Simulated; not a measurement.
# Charge state 0 of V_Cd in CdS (P6_3mc)

Wanted: the geometry of V_Cd at charge 0 in CdS (P6_3mc), and the states that it brings. We take a cell of 72 host atoms with 1 Cd taken out.

Method: plane-wave PAW DFT, r2SCAN; relaxation and single points of a defect supercell.

## 1. Starting point

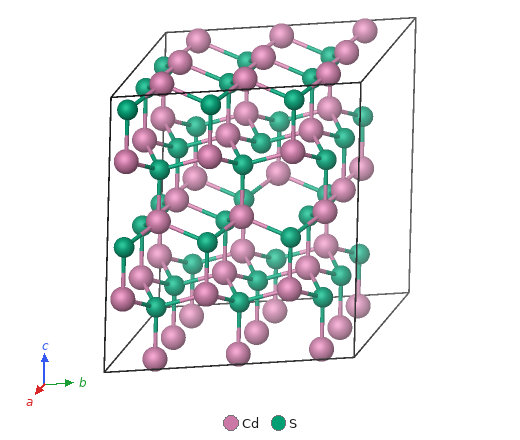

The starting structure, seen slightly off an axis (cadmium pink, sulfur teal). Some periodic images of atoms are drawn too.

The cell holds 71 atoms: 35 Cd and 36 S. Its edges and angles: a = 12.492 Å, b = 12.492 Å, c = 13.535 Å, α = 90.0°, β = 90.0°, γ = 120.0°. It derives from CdS (space group P6_3mc). Nearest the centre at fractional (0.444, 0.556, 0.500): S11 at 2.54 Å, S42 at 2.54 Å, S35 at 2.54 Å, S39 at 2.55 Å, Cd40 at 4.15 Å, Cd9 at 4.15 Å, Cd13 at 4.15 Å, Cd44 at 4.15 Å.

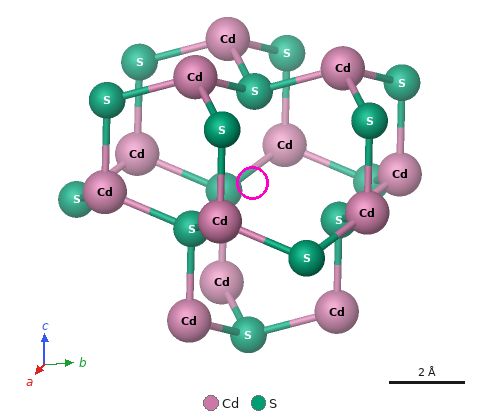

The atoms within 5 Å of the centre. A ring marks the centre wherever it is empty.

Coordinates:

```xyz
71
Lattice="12.4917 0.0000 0.0000 -6.2458 10.8181 0.0000 0.0000 0.0000 13.5350" Properties=species:S:1:pos:R:3 pbc="T T T"
Cd    2.0819    1.2020    3.3845
Cd    0.0000    2.4040    0.0007
S     2.0819    1.2020    5.9344
S     0.0000    2.4040    2.5506
Cd    2.0819    1.2020   10.1520
Cd    0.0000    2.4040    6.7682
S     2.0819    1.2020   12.7019
S     0.0000    2.4040    9.3181
Cd    0.0000    4.8080    3.3845
Cd   -2.0819    6.0101    0.0007
S     0.0000    4.8080    5.9344
S    -2.0819    6.0101    2.5506
Cd    0.0000    4.8080   10.1520
Cd   -2.0819    6.0101    6.7682
S     0.0000    4.8080   12.7019
S    -2.0819    6.0101    9.3181
Cd   -2.0819    8.4141    3.3845
Cd   -4.1639    9.6161    0.0007
S    -2.0819    8.4141    5.9344
S    -4.1639    9.6161    2.5506
Cd   -2.0819    8.4141   10.1520
Cd   -4.1639    9.6161    6.7682
S    -2.0819    8.4141   12.7019
S    -4.1639    9.6161    9.3181
Cd    6.2458    1.2020    3.3845
Cd    4.1639    2.4040    0.0007
S     6.2458    1.2020    5.9344
S     4.1639    2.4040    2.5506
Cd    6.2458    1.2020   10.1520
Cd    4.1639    2.4040    6.7682
S     6.2458    1.2020   12.7019
S     4.1639    2.4040    9.3181
Cd    4.1639    4.8080    3.3845
Cd    2.0819    6.0101    0.0007
S     4.1639    4.8080    5.9344
S     2.0819    6.0101    2.5506
Cd    4.1639    4.8080   10.1520
S     4.1639    4.8080   12.7019
S     2.0819    6.0101    9.3181
Cd    2.0819    8.4141    3.3845
Cd    0.0000    9.6161    0.0007
S     2.0819    8.4141    5.9344
S     0.0000    9.6161    2.5506
Cd    2.0819    8.4141   10.1520
Cd    0.0000    9.6161    6.7682
S     2.0819    8.4141   12.7019
S     0.0000    9.6161    9.3181
Cd   10.4097    1.2020    3.3845
Cd    8.3278    2.4040    0.0007
S    10.4097    1.2020    5.9344
S     8.3278    2.4040    2.5506
Cd   10.4097    1.2020   10.1520
Cd    8.3278    2.4040    6.7682
S    10.4097    1.2020   12.7019
S     8.3278    2.4040    9.3181
Cd    8.3278    4.8080    3.3845
Cd    6.2458    6.0101    0.0007
S     8.3278    4.8080    5.9344
S     6.2458    6.0101    2.5506
Cd    8.3278    4.8080   10.1520
Cd    6.2458    6.0101    6.7682
S     8.3278    4.8080   12.7019
S     6.2458    6.0101    9.3181
Cd    6.2458    8.4141    3.3845
Cd    4.1639    9.6161    0.0007
S     6.2458    8.4141    5.9344
S     4.1639    9.6161    2.5506
Cd    6.2458    8.4141   10.1520
Cd    4.1639    9.6161    6.7682
S     6.2458    8.4141   12.7019
S     4.1639    9.6161    9.3181
```

Known beforehand: the electronic dielectric constant, (6.29, 6.29, 6.38), and the static one, (9.82, 9.82, 10.49), computed on the host (DFPT, PBEsol, on the r2SCAN cell), and a cell off the functional's own equilibrium shifts the ionic part.

The cell's shortest repeat is 12.5 Å.

## 2. Relaxation, r2SCAN

Each atom starts 0.05 Å or so off its site in a random direction: a symmetric start keeps its symmetry, and would miss off-centre moves and Jahn–Teller distortions. Forces are taken at one point at (¼, ¼, ¼).

A first try with fixed occupations did not converge (80 cycles in all, 11 s). This run has a Fermi–Dirac width of 0.01 eV.

File q0.relax_smeared/input.yaml:

```yaml
crystal:
  lattice:
    - [4.16389211, -3.0e-08, 0.0]
    - [-2.08194603, 3.60603636, 0.0]
    - [0.0, 0.0, 6.76750658]
  atoms:
    - { symbol: Cd, position: [0.66666667, 0.33333333, 0.50010523] }
    - { symbol: Cd, position: [0.33333333, 0.66666667, 0.00010523] }
    - { symbol: S, position: [0.66666667, 0.33333333, 0.87689477] }
    - { symbol: S, position: [0.33333333, 0.66666667, 0.37689477] }
  supercell: [3, 3, 2]
  defects: [{ vacancy: 37 }]
basis:
  ecutwfc: 500
  xc_grid: 2
hamiltonian:
  xc: r2scan
  pseudopotentials: { kind: paw, paw: { folder: soft_1 } }
kpoints:
  mp_grid: { grid: [1, 1, 1], shift: [0.25, 0.25, 0.25] }
scf:
  occupations: { method: fermi_dirac, width: 0.01 }
  max_iter: 80
output:
  forces: true
  charged_corrections: { epsilon: [6.29, 6.29, 6.38], static_epsilon: [9.82, 9.82, 10.49] }
relax:
  f_tol: 0.02
  max_steps: 80
  random_displacement: { amplitude: 0.05, seed: 6030 }
checkpoint:
  write: "../q0.relax_smeared.run"
  compress: false
  write_wavefunctions: true
  write_every: 100000
```

Launch:

```bash
$ dft run input.yaml --threads 6 --pin off --max-ram 37683MiB --backend cuda --events-out ev --progress --plain --runs-dir out
```

Numbers of over 12 decimals in the logs are rounded to 6 here.

Log:

```text
[... repeated set-up lines and file paths are left out, and long positions are rounded to six places ...]
Engine: dft, x86_64-unknown-linux-gnu
Pseudopotentials: kind: paw
Pseudopotential: Cd, paw, valence charge 20, recommended cutoff 500 eV (meta_gga), soft_1/Cd.paw
Pseudopotential: S, paw, valence charge 6, recommended cutoff 500 eV (meta_gga), soft_1/S.paw
Functional definition: r2SCAN
  parameter k0 = 0.174
  parameter k1 = 0.065
  parameter a1 = 4.9479
  exchange = r2scan_x(k0 = k0, k1 = k1, a1 = a1)
  correlation = r2scan_c
device memory: the entry about to start is reckoned to put 8.5 GiB on a device that reports 38.5 GiB free
GPU FFT provider: cuFFT
GPU libraries: cuBLAS 13.8.2, cuFFT 12.4.0, cuSOLVER 12.3.4
Crystal: 71 atoms, lattice volume = 1829.072 Å³
Basis set: ecut = 500 eV, 46549 PW (Γ), exchange–correlation on 192×192×200 points (8 copies of the dense FFT grid, shifted against one another)
Bands: 550, of which v1, the nominal top of the filled ones, is band 458 counted from 1 (457 counted from 0)
Symmetry: 1 space group operations
k-points: 1
Non-local potential: Cd, projectors of the file, l = 0: 3, l = 1: 2, l = 2: 2, l = 3: 1
Non-local potential: S, projectors of the file, l = 0: 2, l = 1: 2, l = 2: 1
PAW form: soft (Blöchl's): semilocal exchange-correlation on the pseudo side does not see the compensation charge
PAW frozen core: Cd, regenerated for the run's functional (the file was generated under x = pbe(κ = 0.804, μ = 0.219515), c = pbe(β = 0.066725))
PAW frozen core: S, regenerated for the run's functional (the file was generated under x = pbe(κ = 0.804, μ = 0.219515), c = pbe(β = 0.066725))
PAW one-centre angular grid: Cd, 590 points (default); XC on 160 Gauss nodes
PAW one-centre angular grid: S, 302 points (default); XC on 160 Gauss nodes
Initial density: superposition of atomic densities (chi_scale 0.1, normalization cell, long waves kept (reshape's long-wave potential 0.20 eV rms))
Initial wavefunctions: pseudopotential atomic-orbital guess
GPU buffer pool allocated for 921600 grid points (all kernels)
GPU transforms: local potential and band sums: pruned to the plane-wave sphere, on 96×96×100
Functional: x = r2scan, c = r2scan; τ floored in thin density (d = 2e-4 eV/Å³)
iter 1 solved again at ethr=1.64e-3 eV; its pass at ethr=3.10e-3 eV (dr2=1.50e1 eV) is discarded
SCF iter   1: F=—  HF=-322050.776355 eV  |F-HF|=—  |Δ(HF+E_count)|=         —  Δρ=3.12e-2  dr2=1.50e1  dr2_τ=5.50e-1  ethr=1.64e-3  ⟨swp⟩=4.0  Hψ=2706  notcnv=0
preconditioner: auto → LDOS  [insulator: Δε(μ)=0.070 eV  Ē_g=12.108 eV  σ=0.010 eV  W_gap=0.94  n_scr=442 (ndim 8)  ℏωp=21.9 eV  f_vac=0.086  D(μ)=11.45/eV (n_scr^D=28)  ε∞_Penn≈4.3  β→1.0]
SCF iter   2: F=—  HF=-322054.251273 eV  |F-HF|=—  |Δ(HF+E_count)|=    3.47e0  Δρ=2.26e-2  dr2=8.66e0  dr2_τ=3.42e-1  ethr=1.64e-3  ⟨swp⟩=7.0  Hψ=1220  notcnv=0
SCF iter   3: F=—  HF=-322051.176209 eV  |F-HF|=—  |Δ(HF+E_count)|=    3.08e0  Δρ=4.23e-3  dr2=3.93e-1  dr2_τ=4.04e-3  ethr=9.45e-4  ⟨swp⟩=3.0  Hψ=1065  notcnv=0  defer=87
SCF iter   4: F=—  HF=-322051.173289 eV  |F-HF|=—  |Δ(HF+E_count)|=   2.92e-3  Δρ=1.25e-3  dr2=1.13e-1  dr2_τ=1.18e-3  ethr=4.29e-5  ⟨swp⟩=3.0  Hψ=881  notcnv=0  defer=87
SCF iter   5: F=—  HF=-322051.181046 eV  |F-HF|=—  |Δ(HF+E_count)|=   7.76e-3  Δρ=9.68e-4  dr2=7.38e-2  dr2_τ=2.24e-4  ethr=1.23e-5  ⟨swp⟩=2.0  Hψ=575  notcnv=0  defer=87
SCF iter   6: F=—  HF=-322051.186585 eV  |F-HF|=—  |Δ(HF+E_count)|=   5.54e-3  Δρ=7.57e-4  dr2=4.30e-2  dr2_τ=1.73e-4  ethr=8.05e-6  ⟨swp⟩=2.0  Hψ=575  notcnv=0  defer=87
SCF iter   7: F=—  HF=-322051.191266 eV  |F-HF|=—  |Δ(HF+E_count)|=   4.68e-3  Δρ=5.06e-4  dr2=1.45e-2  dr2_τ=1.13e-4  ethr=4.70e-6  ⟨swp⟩=2.0  Hψ=575  notcnv=0  defer=87
SCF iter   8: F=—  HF=-322051.198843 eV  |F-HF|=—  |Δ(HF+E_count)|=   7.58e-3  Δρ=3.07e-4  dr2=4.03e-3  dr2_τ=3.07e-5  ethr=1.59e-6  ⟨swp⟩=2.0  Hψ=535  notcnv=0  defer=87
SCF iter   9: F=—  HF=-322051.170818 eV  |F-HF|=—  |Δ(HF+E_count)|=   2.80e-2  Δρ=1.96e-4  dr2=1.55e-3  dr2_τ=1.50e-5  ethr=4.40e-7  ⟨swp⟩=2.0  Hψ=837  notcnv=0  defer=87
SCF iter  10: F=—  HF=-322051.170716 eV  |F-HF|=—  |Δ(HF+E_count)|=   1.02e-4  Δρ=1.05e-4  dr2=4.75e-4  dr2_τ=4.40e-6  ethr=1.69e-7  ⟨swp⟩=2.0  Hψ=750  notcnv=0  defer=87
SCF iter  11: F=—  HF=-322051.170697 eV  |F-HF|=—  |Δ(HF+E_count)|=   1.91e-5  Δρ=6.70e-5  dr2=2.23e-4  dr2_τ=1.43e-6  ethr=5.19e-8  ⟨swp⟩=2.0  Hψ=747  notcnv=0  defer=87
SCF iter  12: F=—  HF=-322051.170690 eV  |F-HF|=—  |Δ(HF+E_count)|=   6.98e-6  Δρ=4.33e-5  dr2=9.32e-5  dr2_τ=7.87e-7  ethr=2.44e-8  ⟨swp⟩=2.0  Hψ=747  notcnv=0  defer=87
SCF iter  13: F=—  HF=-322051.170682 eV  |F-HF|=—  |Δ(HF+E_count)|=   7.71e-6  Δρ=2.85e-5  dr2=4.23e-5  dr2_τ=1.70e-7  ethr=1.02e-8  ⟨swp⟩=3.0  Hψ=747  notcnv=0  defer=87
SCF iter  14: F=—  HF=-322051.170681 eV  |F-HF|=—  |Δ(HF+E_count)|=   9.92e-7  Δρ=1.94e-5  dr2=2.12e-5  dr2_τ=1.10e-7  ethr=4.62e-9  ⟨swp⟩=2.0  Hψ=469  notcnv=0  defer=87
SCF iter  15: F=-322051.170674 eV  HF=-322051.170680 eV  |F-HF|=6.26e-6  |Δ(HF+E_count)|=   1.27e-6  Δρ=1.10e-5  dr2=7.35e-6  dr2_τ=5.60e-8  ethr=1.09e-9  ⟨swp⟩=3.0  Hψ=1516  notcnv=0
SCF 1 converged in 15 iterations: F = -322051.170674 eV  dr2 = 7.35e-6
  greatest PAW one-centre occupation: 1.002 electrons in one spin orbital (limit 2), on the Cd atom at site 29 (counted from 0), in its partial waves of l = 0
relax step   1: F+E_penalty+E_count = -322051.17067358 eV  Δ(F+E_penalty+E_count) = +0.000e0 eV  max|allowed force component| = 7.477e-1 eV/Å  Δτ_max = 0.0000 Å  (15 SCF iters, dr2 threshold 1.00e-5 eV, accepted)
[... the SCF cycles and remarks between the steps are left out from here to the last step ...]
relax step   2: F+E_penalty+E_count = -322051.90954433 eV  Δ(F+E_penalty+E_count) = -7.389e-1 eV  max|allowed force component| = 1.919e-1 eV/Å  Δτ_max = 0.1087 Å  (11 SCF iters, dr2 threshold 3.49e-5 eV, accepted)
relax step   3: F+E_penalty+E_count = -322051.96504061 eV  Δ(F+E_penalty+E_count) = -5.550e-2 eV  max|allowed force component| = 7.568e-2 eV/Å  Δτ_max = 0.0484 Å  (12 SCF iters, dr2 threshold 2.30e-6 eV, accepted)
relax step   4: F+E_penalty+E_count = -322051.97417206 eV  Δ(F+E_penalty+E_count) = -9.131e-3 eV  max|allowed force component| = 2.765e-2 eV/Å  Δτ_max = 0.0246 Å  (14 SCF iters, accepted)
SCF iter   1: F=—  HF=-322051.881774 eV  |F-HF|=—  |Δ(HF+E_count)|=         —  Δρ=5.69e-4  dr2=4.83e-3  dr2_τ=1.25e-1  ethr=5.33e-6  ⟨swp⟩=5.0  Hψ=1532  notcnv=0  defer=87
SCF iter   2: F=—  HF=-322051.952398 eV  |F-HF|=—  |Δ(HF+E_count)|=   7.06e-2  Δρ=4.02e-4  dr2=5.68e-3  dr2_τ=1.55e-4  ethr=5.27e-7  ⟨swp⟩=3.0  Hψ=1100  notcnv=0  defer=87
SCF iter   3: F=—  HF=-322051.962250 eV  |F-HF|=—  |Δ(HF+E_count)|=   9.85e-3  Δρ=1.49e-4  dr2=5.46e-4  dr2_τ=4.71e-6  ethr=5.27e-7  ⟨swp⟩=2.0  Hψ=804  notcnv=0  defer=87
SCF iter   4: F=—  HF=-322051.951448 eV  |F-HF|=—  |Δ(HF+E_count)|=   1.08e-2  Δρ=6.81e-5  dr2=2.13e-4  dr2_τ=4.55e-6  ethr=5.96e-8  ⟨swp⟩=2.0  Hψ=893  notcnv=0  defer=87
SCF iter   5: F=—  HF=-322051.951372 eV  |F-HF|=—  |Δ(HF+E_count)|=   7.62e-5  Δρ=4.00e-5  dr2=7.78e-5  dr2_τ=8.78e-7  ethr=2.33e-8  ⟨swp⟩=3.0  Hψ=753  notcnv=0  defer=87
SCF iter   6: F=—  HF=-322051.975260 eV  |F-HF|=—  |Δ(HF+E_count)|=   2.39e-2  Δρ=2.33e-5  dr2=3.09e-5  dr2_τ=2.48e-7  ethr=8.49e-9  ⟨swp⟩=3.0  Hψ=1000  notcnv=0  defer=87
SCF iter   7: F=—  HF=-322051.975258 eV  |F-HF|=—  |Δ(HF+E_count)|=   2.51e-6  Δρ=1.11e-5  dr2=7.47e-6  dr2_τ=4.14e-8  ethr=3.38e-9  ⟨swp⟩=2.0  Hψ=570  notcnv=0  defer=87
SCF iter   8: F=—  HF=-322051.975257 eV  |F-HF|=—  |Δ(HF+E_count)|=   4.91e-7  Δρ=6.56e-6  dr2=2.77e-6  dr2_τ=1.66e-8  ethr=8.15e-10  ⟨swp⟩=3.0  Hψ=751  notcnv=0  defer=87
SCF iter   9: F=—  HF=-322051.975257 eV  |F-HF|=—  |Δ(HF+E_count)|=   1.70e-7  Δρ=3.83e-6  dr2=8.93e-7  dr2_τ=4.06e-9  ethr=3.02e-10  ⟨swp⟩=2.0  Hψ=478  notcnv=0  defer=87
SCF iter  10: F=—  HF=-322051.975257 eV  |F-HF|=—  |Δ(HF+E_count)|=   8.05e-8  Δρ=2.28e-6  dr2=3.27e-7  dr2_τ=1.24e-9  ethr=9.75e-11  ⟨swp⟩=2.0  Hψ=470  notcnv=0  defer=87
SCF iter  11: F=-322051.975257 eV  HF=-322051.975257 eV  |F-HF|=7.82e-8  |Δ(HF+E_count)|=   2.11e-8  Δρ=1.22e-6  dr2=8.95e-8  dr2_τ=7.53e-10  ethr=1.09e-11  ⟨swp⟩=3.0  Hψ=1582  notcnv=0
SCF 5 converged in 11 iterations: F = -322051.975257 eV  dr2 = 8.95e-8
relax step   5: F+E_penalty+E_count = -322051.97525672 eV  Δ(F+E_penalty+E_count) = -1.085e-3 eV  max|allowed force component| = 7.744e-3 eV/Å  Δτ_max = 0.0137 Å  (11 SCF iters, accepted)
NSCF: frozen V_eff on 1 k-points
the band table was solved once a step of the walk had ended and its energy, with any forces and stress, was formed, with the checks that follow a solve (2549 applications of the Hamiltonian). They found nothing against the state; [...]
iter 1 solved again at ethr=9.73e-12 eV; its pass at ethr=3.10e-3 eV (dr2=8.91e-8 eV) is discarded
SCF iter   1: F=—  HF=-322051.975257 eV  |F-HF|=—  |Δ(HF+E_count)|=         —  Δρ=1.22e-6  dr2=8.95e-8  dr2_τ=7.60e-10  ethr=9.73e-12  ⟨swp⟩=2.0  Hψ=1985  notcnv=0
SCF iter   2: F=-322051.975257 eV  HF=-322051.975257 eV  |F-HF|=4.34e-8  |Δ(HF+E_count)|=   2.85e-9  Δρ=9.36e-7  dr2=4.96e-8  dr2_τ=4.42e-10  ethr=9.73e-12  ⟨swp⟩=3.0  Hψ=1330  notcnv=0
SCF 6 converged in 2 iterations: F = -322051.975257 eV  dr2 = 4.96e-8
NSCF: frozen V_eff on 1 k-points
the band table was solved once a step of the walk had ended and its energy, with any forces and stress, was formed, with the checks that follow a solve (2012 applications of the Hamiltonian). They found nothing against the state; [...]
SCF converged after 2 iterations
Free energy (F): -322051.975257 eV
Harris-Foulkes:  -322051.975257 eV  (|F-HF|=4.34e-8)
Internal energy: -322051.953884 eV  (E = F + TS)
E sigma→0 (E₀):  -322051.964570 eV
Entropy (-TS):   -0.021373 eV (-0.301 meV/atom)
Fermi energy:    5.926237 eV
--- Per-component energies (eV) ---
  E_band       = -19150.032840
  E_kinetic    = 19187.944763
  E_local      = -145360.953817  (includes V_loc(G=0)·N_el)
  E_nonlocal   = 5488.109037
  E_hartree    = 66137.461451
  E_xc         = -8209.248125
  E_vxc        = -10768.658420  (∫ρ·V_xc dr)
  E_paw        = -166478.434930  (= ΣΔE_a)
  E_vpaw       = -20643.561300  (= ΣTr[D̂ρ^β])
  E_aug_tail   = 0.000359  (compensation charges beyond the density's cutoff)
  E_vtau       = 672.169332  (kinetic-family band-sum trace: ∫τ·v_τ [+ j·A + Jᵃ·Aᵃ] dr)
  E_ewald      = -92793.114253
  E_core_change = -23.718368  (= ΣΔE_core)
  E_smearing   = -0.021373  (= −TS)
  E_closure    = 0.000000  (closes the sum)
  Σ components = -322051.975257   (vs F -322051.975257, Δ=0.00e0)
--- Forces (eV/Å), atoms counted from 1 ---
  atom   1  Cd     0.00484825    -0.00197707     0.00446757
  atom   2  Cd    -0.00105319    -0.00017864     0.00296073
  [... 6 atoms left out ...]
  atom   9  Cd    -0.00273518    -0.00516742     0.00163634
  [... 1 atom left out ...]
  atom  11  S     -0.00076418    -0.00098344    -0.00198584
  [... 1 atom left out ...]
  atom  13  Cd     0.00021058    -0.00201046     0.00311273
  [... 19 atoms left out ...]
  atom  33  Cd    -0.00308084     0.00117820    -0.00494073
  [... 1 atom left out ...]
  atom  35  S      0.00323358    -0.00227958     0.00263074
  [... 1 atom left out ...]
  atom  37  Cd     0.00085583     0.00047393     0.00740642
  [... 1 atom left out ...]
  atom  39  S      0.00073272    -0.00342930    -0.00209659
  atom  40  Cd     0.00162928     0.00114607     0.00077246
  [... 1 atom left out ...]
  atom  42  S     -0.00174654     0.00461375    -0.00082197
  [... 1 atom left out ...]
  atom  44  Cd    -0.00083835     0.00563455     0.00018859
  [... 27 atoms left out ...]
  max |Σ_I F_I| component: 2.56e-2 eV/Å
--- Band table (eV) ---
  k-point 0: bands = ["-98.0407", "-98.0366", "-98.0337", "-98.0225", [... 542 left out ...] "13.5158", "13.5482", "13.5671", "13.5732"]
--- Relaxed structure (5 steps of the walk, 5 accepted, 0 SCFs on fresh bases) ---
  F+E_penalty+E_count = -322051.97525672 eV   max|allowed force component| = 7.744e-3 eV/Å
  atoms:
    - { symbol: Cd, position: [0.222853, 0.110907, 0.250135] }
    - { symbol: Cd, position: [0.111315, 0.223356, -0.000441] }
    [... 6 atoms left out ...]
    - { symbol: Cd, position: [0.225872, 0.444597, 0.257225] }
    [... 1 atom left out ...]
    - { symbol: S, position: [0.230738, 0.449116, 0.441999] }
    [... 1 atom left out ...]
    - { symbol: Cd, position: [0.230358, 0.447826, 0.745290] }
    [... 19 atoms left out ...]
    - { symbol: Cd, position: [0.555710, 0.444016, 0.254986] }
    [... 1 atom left out ...]
    - { symbol: S, position: [0.553280, 0.446254, 0.439748] }
    [... 1 atom left out ...]
    - { symbol: Cd, position: [0.553156, 0.447652, 0.744423] }
    [... 1 atom left out ...]
    - { symbol: S, position: [0.445115, 0.556185, 0.677930] }
    - { symbol: Cd, position: [0.555276, 0.773544, 0.256658] }
    [... 1 atom left out ...]
    - { symbol: S, position: [0.551161, 0.769835, 0.441775] }
    [... 1 atom left out ...]
    - { symbol: Cd, position: [0.553143, 0.770214, 0.746105] }
    [... 27 atoms left out ...]
```

The job ended after 23 s (1 × NVIDIA H100 80GB HBM3 with 6 threads of AMD EPYC 7R13 (Zen 3), shared host; peak memory 3 GiB; 30 s of CPU time).

The steps of the relaxation:

| step | energy less that of the first step (eV) | largest force component (eV/Å) |
| --- | --- | --- |
| 1 | 0.0000 | 0.7477 |
| 2 | -0.7389 | 0.1919 |
| 3 | -0.7944 | 0.0757 |
| 4 | -0.8035 | 0.0277 |
| 5 | -0.8046 | 0.0077 |

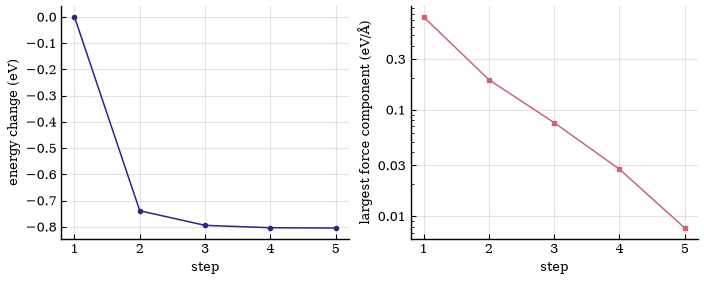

Energy and largest force along the relaxation.

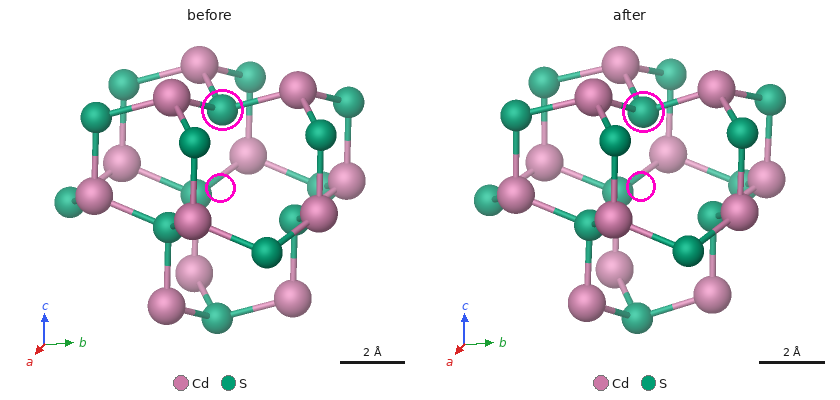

Before and after: the atoms that start within 5 Å of the centre. S39, which moves most, is ringed if it is among them. A ring with no atom in it marks the empty centre.

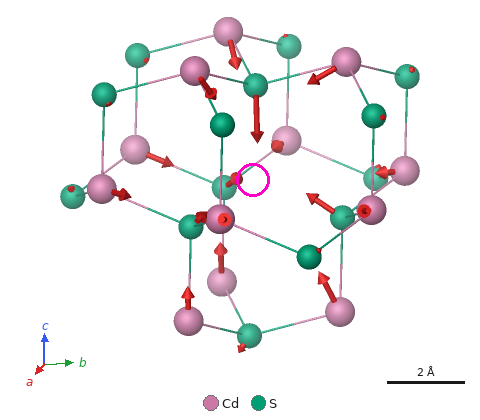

Displacements in the relaxation from the typed sites near the centre, exaggerated, the mean shift taken out; the longest in the cell stands for 0.14 Å. A ring marks the centre wherever it is empty.

The atoms that moved most (Å, from the sites as typed, ahead of the random displacement, the mean shift of all atoms taken out):

| atom | dx | dy | dz | length |
| --- | --- | --- | --- | --- |
| S39 | 0.000 | 0.008 | -0.141 | 0.141 |
| Cd9 | 0.040 | 0.003 | 0.099 | 0.107 |
| Cd13 | 0.076 | 0.038 | -0.063 | 0.106 |
| Cd40 | 0.019 | -0.045 | 0.091 | 0.103 |
| S11 | 0.073 | 0.052 | 0.050 | 0.102 |
| Cd37 | -0.054 | 0.036 | -0.075 | 0.099 |
| S42 | -0.010 | -0.085 | 0.047 | 0.097 |
| Cd44 | 0.013 | -0.081 | -0.052 | 0.097 |

The largest force component ends at 0.0077 eV/Å, within the tolerance of 0.02 eV/Å. The energy fell by 0.80 eV, counted from the randomly displaced start.

The atoms nearest to the centre after the run:

| atom | distance (Å) |
| --- | --- |
| S39 | 2.408 |
| S11 | 2.442 |
| S42 | 2.449 |
| S35 | 2.497 |
| Cd13 | 4.047 |
| Cd9 | 4.049 |
| Cd40 | 4.051 |
| Cd37 | 4.054 |
| Cd44 | 4.060 |
| Cd6 | 4.097 |
| Cd14 | 4.097 |
| Cd69 | 4.098 |
| Cd45 | 4.098 |
| Cd33 | 4.100 |
| Cd61 | 4.102 |
| Cd30 | 4.107 |

(Part 1 of 2 ends here.)

[Logs are printed without paths, hosts, clocks, repeated set-up lines and the standing remarks that a program may print on its own settings, such as how far it seeks lower states.]

[Hosts, paths, dates, database ids (printed as entryN), source tags and the programs' standing remarks are cut or masked in the printed files.]

[A defect's name tells the site on which it was built; relaxed atoms can leave that site.]

[For some hosts the program warned that the k-mesh of the response run may be too coarse for force constants and the static dielectric constant; such warnings are not shown here.]
